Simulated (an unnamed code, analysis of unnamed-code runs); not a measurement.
# H_O in SiO2 (P3_221), charge +1, part 2 of 2

Wanted: the geometry of H_O at charge +1 in SiO2 (P3_221), and the states that it brings. We take a cell of 72 host atoms with 1 O taken out and 1 H put in.

unnamed code; plane-wave PAW DFT, PBE; relaxation and single points of a defect supercell at fixed charge in a uniform background.

So far: Set-up; Relaxing the atoms, PBE.

## 3. Single point on the relaxed structure

Level of this step: plane-wave PAW DFT, PBE; single point of a charged defect supercell on the structure relaxed with PBE; PAW set soft_1 (unnamed code).

This run also reports how far each state near the gap is spread.

qp1.point/input.yaml

```yaml
crystal:
  checkpoint: "../qp1.relax_smeared.run"
  host: checkpoint
total_charge: 1
basis:
  ecutwfc: 420
  xc_grid: 2
hamiltonian:
  xc: pbe
  pseudopotentials: { kind: paw, paw: { folder: soft_1 } }
kpoints:
  mp_grid: { grid: [1, 1, 1] }
scf:
  occupations: { method: fermi_dirac, width: 0.01 }
  max_iter: 100
output:
  forces: true
  eigenvalues: true
  charged_corrections:
    epsilon: [2.49, 2.49, 2.52]
    static_epsilon: [4.63, 4.63, 4.85]
    defect_position: [0.292779, 0.42071, 0.436092]
  eigenstates: { localisation: true }
  populations: true
  band_densities: [{ bands: [v1, v1] }, { bands: [c1, c1] }]
  write_density: true
  write_potential: true
  volumetric_format: npy
checkpoint:
  read: "../qp1.relax_smeared.run"
  write: "../qp1.point.run"
  compress: false
  write_wavefunctions: false
  write_every: 100000
```

On the command line:

```console
dft run input.yaml --threads 4 --pin off --max-ram 7536MiB --backend cpu --events-out ev --progress --plain --runs-dir out
```

Numbers of over 12 decimals in the logs are rounded to 6 here.

What it wrote:

```text
[...]
crystal.checkpoint: the structure is that of <dir>, a `relax` run, at its step 9: its result, under pbe at a charge of 1 e; 72 atoms read, 0 with a starting moment; crystal.structure_sha256 for this input is
[...]
Crystal: 72 atoms, lattice volume = 962.197 Å³
Basis set: ecut = 420 eV, 18793 PW (Γ), exchange–correlation on 144×144×150 points (8 copies of the dense FFT grid, shifted against one another)
Bands: 261, of which v1, the nominal top of the filled ones, is band 189 counted from 1 (188 counted from 0)
Symmetry: 1 space group operations
[...]
k-points: 1
[...]
Stability of the state it starts from, as read at its close in the unpolarized treatment: not read negative (Ritz values of 1 − χ₀K, real part plus size of imaginary part, from 1.0 to 1.3, by its mixing steps under no symmetry)
[...]
SCF iter   1: F=—  HF=-42028.301555 eV  |F-HF|=—  |Δ(HF+E_count)|=         —  Δρ=2.02e-6  dr2=3.36e-8  ethr=2.81e-11  ⟨swp⟩=5.0  Hψ=624  notcnv=0
[...]
SCF iter   2: F=-42028.301555 eV  HF=-42028.301555 eV  |F-HF|=4.82e-9  |Δ(HF+E_count)|=  7.20e-10  Δρ=6.96e-7  dr2=5.45e-9  ethr=8.88e-12  ⟨swp⟩=9.0  Hψ=1601  notcnv=0
SCF 1 converged in 2 iterations: F = -42028.301555 eV  dr2 = 5.45e-9
[...]
SCF converged after 2 iterations
Free energy (F): -42028.301555 eV
[...]
Internal energy: -42028.301555 eV  (E = F + TS)
E sigma→0 (E₀):  -42028.301555 eV
Fermi energy:    4.120965 eV
[...]
--- Forces (eV/Å), atoms counted from 1 ---
  atom   1  Si     0.00114796    -0.00083713    -0.00080728
  atom   2  Si     0.00075936    -0.00090154     0.00025486
  [... 1 atom left out ...]
  atom   4  O     -0.00044477     0.00173676     0.00264509
  atom   5  H     -0.00193608     0.00121612    -0.00298955
  [... 1 atom left out ...]
  atom   7  O      0.00114337    -0.00010151    -0.00014261
  [... 3 atoms left out ...]
  atom  11  Si    -0.00344220     0.00259168    -0.00033270
  [... 3 atoms left out ...]
  atom  15  O     -0.00166801     0.00017769    -0.00005713
  [... 1 atom left out ...]
  atom  17  O      0.00072488    -0.00016778     0.00002766
  [... 3 atoms left out ...]
  atom  21  Si     0.00118302     0.00036768     0.00000831
  [... 3 atoms left out ...]
  atom  25  O      0.00127372    -0.00316237    -0.00302594
  [... 1 atom left out ...]
  atom  27  O      0.00085079    -0.00042762     0.00020449
  [... 8 atoms left out ...]
  atom  36  O      0.00071558    -0.00059885     0.00009211
  [... 36 atoms left out ...]
  max |Σ_I F_I| component: 1.42e-5 eV/Å
[...]
F Makov-Payne    = n/a  (the rows are of the electrons' constant alone; dft place-levels tells what screens the charge)
[...]
--- Band table (eV) ---
[...]
--- Löwdin populations: 72 sites ---
  site symbol       q [e]
     0     Si      2.2598
     1     Si      2.2642
  [... 1 atom left out ...]
     3      O      6.7311
     4      H      1.1838
  [... 1 atom left out ...]
     6      O      6.7342
  [... 3 atoms left out ...]
    10     Si      2.3376
  [... 3 atoms left out ...]
    14      O      6.7328
  [... 1 atom left out ...]
    16      O      6.7328
  [... 3 atoms left out ...]
    20     Si      2.3249
  [... 3 atoms left out ...]
    24      O      6.7298
  [... 1 atom left out ...]
    26      O      6.7271
  [... 8 atoms left out ...]
    35      O      6.7558
  [... 36 atoms left out ...]
  spilling = 0.013667 (of n_electrons = 378.000000)
--- Band densities, each state counted as filled ---
  window                                       electrons  max residual (eV)  cut levels
  bands: [v1, v1]                               2.000000             1.4e-9           0
  bands: [c1, c1]                               2.000000             4.6e-5           0
```

Elapsed: 5.5 s, on 4 threads of Arm Neoverse V1, shared host; peak memory 1 GiB; 20 s of CPU time.

States next to the filling edge at the first k-point, on the run's own zero (eigenstates.tsv). The participation number counts the atoms that a state is spread over, of 72; bands count from 0.

| spin | band | energy (eV) | occupation | participation | largest share on | share |
| --- | --- | --- | --- | --- | --- | --- |
| both | 183 | 1.804 | 2.00 | 24.6 | O72 | 0.10 |
| both | 184 | 1.821 | 2.00 | 26.6 | O26 | 0.08 |
| both | 185 | 1.857 | 2.00 | 21.6 | O50 | 0.11 |
| both | 186 | 1.925 | 2.00 | 31.6 | O13 | 0.05 |
| both | 187 | 1.930 | 2.00 | 33.1 | O8 | 0.06 |
| both | 188 | 1.950 | 2.00 | 26.8 | O34 | 0.08 |
| both | 189 | 6.290 | 0.00 | 6.4 | H5 | 0.26 |
| both | 190 | 7.665 | 0.00 | 69.2 | O24 | 0.02 |
| both | 191 | 9.071 | 0.00 | 16.6 | H5 | 0.20 |
| both | 192 | 9.169 | 0.00 | 11.7 | H5 | 0.24 |
| both | 193 | 9.468 | 0.00 | 22.3 | Si21 | 0.14 |

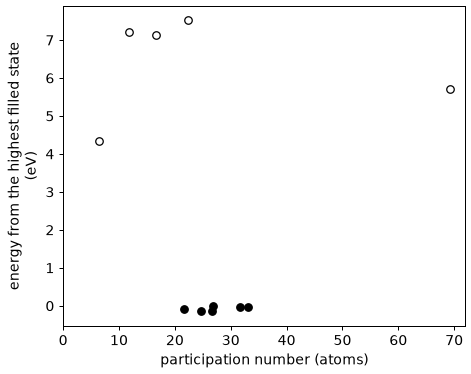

States next to the filling edge at the first k-point: energy against spread. Filled marks are occupied, open marks empty.

Under PBE at the zone centre alone, the highest filled state is spread over 27 of 72 atoms, and the lowest empty one, 4.34 eV above it, is spread over 6 of 72 atoms.

Valence electrons by atom (Löwdin), nearest atoms first, with the excess over far atoms of the same element, which can also hold differences between inequivalent host sites (the log counts sites from 0):

```csv
atom,distance from the centre (Å),electrons,excess
H5,0.19,1.184,-
Si21,1.69,2.325,0.061
Si11,1.72,2.338,0.074
O25,2.43,6.730,-0.022
O15,2.55,6.733,-0.019
O17,2.57,6.733,-0.019
O4,2.61,6.731,-0.020
O27,2.62,6.727,-0.024
```

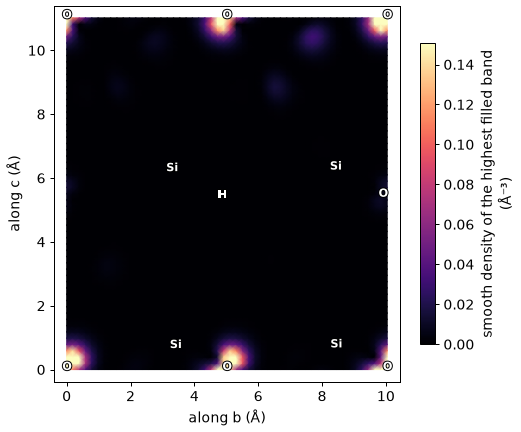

Smooth density of the highest filled band in the bc plane at fractional x = 0.293, through the centre, with atoms of Si and H and O within 0.45 Å of it.

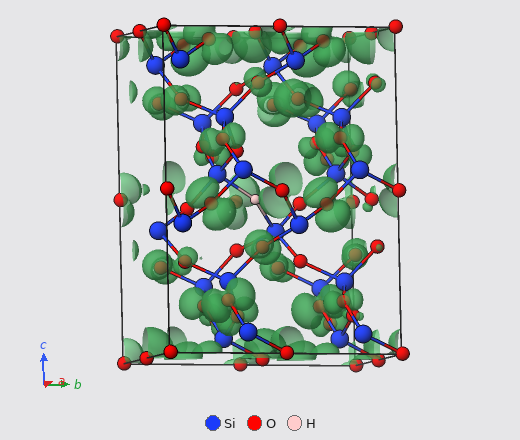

Surface of smooth density of the highest filled band = 0.01 Å⁻³, which holds about 70 % of the integral of its size. Bonds to atoms that aren't drawn are left out.

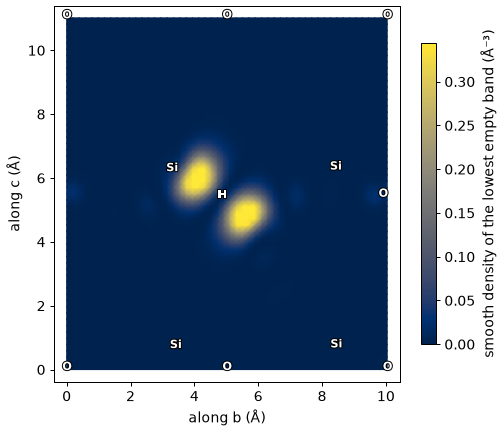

Smooth density of the lowest empty band in the bc plane at fractional x = 0.293, through the centre, with atoms of Si and H and O within 0.45 Å of it.

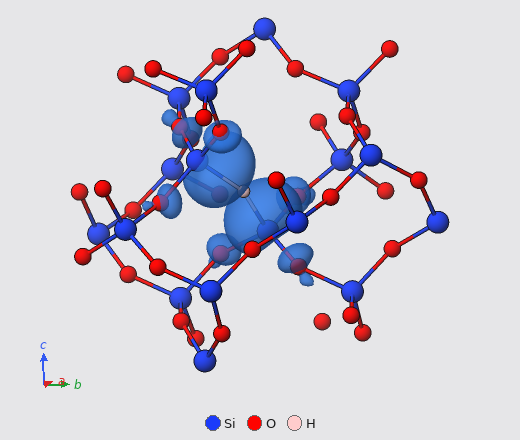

Surface of smooth density of the lowest empty band = 0.04 Å⁻³, which holds about 70 % of the integral of its size. Atoms within 5.5 Å of the centre are drawn. Bonds to atoms that aren't drawn are left out.

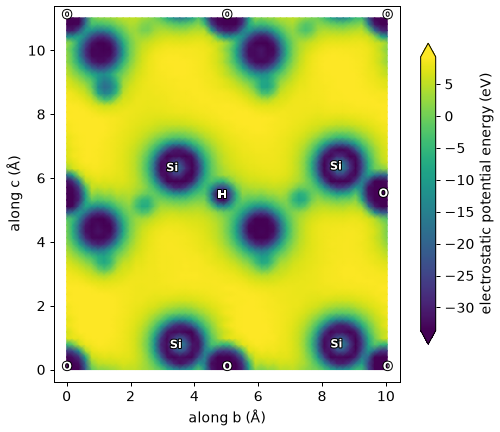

Electrostatic potential energy in the bc plane at fractional x = 0.293, through the centre, with atoms of Si and H and O within 0.45 Å of it. With pseudopotentials it is smooth inside the atoms' cores, unlike the true potential.

From the caveats of place-levels on the PBE run of this state at the zone centre alone, each cut to its opening words:

- charge +1: its only k-point is the zone centre, where a defect's energies can be off by tenths of an eV or more
- charge +1: its displacements don't fall off away from the defect: farther atoms stand 0.03 Å off the host's places

## 4. Results

```json
{
 "charge": "+1",
 "total moment": "none, the run has no spin polarisation",
 "energy gained in the first finished relaxation of this state as set up": "3.65 eV, from the randomly displaced start",
 "largest displacement from the ideal sites": "0.28 Å",
 "neighbours of H5": "Si 1.66, Si 1.69, O 2.53, O 2.54, O 2.56, O 2.56, O 2.57, O 2.58 Å",
 "correction by place-levels, image charge and alignment (PBE)": "0.33 eV",
 "move of H5 off its site": "0.20 Å",
 "highest filled state at the first k-point": "spread over 27 of 72 atoms",
 "lowest empty state at the first k-point": "4.34 eV above it, spread over 6 of 72 atoms"
}
```

In words: At charge +1 the cell relaxes by 3.65 eV from its start (a figure that depends in part on that start) in its first finished relaxation; after the last one (PBE) atoms stand up to 0.28 Å from the ideal sites; at the first k-point the highest filled state is spread over 27 of 72 atoms and the lowest empty one lies 4.34 eV above it. place-levels (PBE) holds charge +1 at 0 μB, and puts (+1/0) at 3.58 eV above the valence top, with a gap of 5.68 eV. The energy fell by 3.649 eV from the randomly displaced start; against the sites as typed, O25 ends farthest off, by 0.28 Å, once the mean shift is taken out. Against a neutral run at the same places, place-levels reads the difference in charge as narrow (1.45 Å where it is widest against the cell, wide from 1.51 Å); the carrier so read can be that of either run. Limits: sampling at the zone centre alone can move energies of charged and open-shell states by tenths of an eV or more in cells of this size; PBE makes the gap too small and tends to spread out bound carriers.

[Logs are printed without paths, hosts, clocks, repeated set-up lines and the standing remarks that a program may print on its own settings, such as how far it seeks lower states.]

[Hosts, paths, dates, database ids (printed as entryN), source tags and the programs' standing remarks are cut or masked in the printed files.]

[A defect's name tells the site on which it was built; relaxed atoms can leave that site.]

[For some hosts the program warned that the k-mesh of the response run may be too coarse for force constants and the static dielectric constant; such warnings are not shown here.]
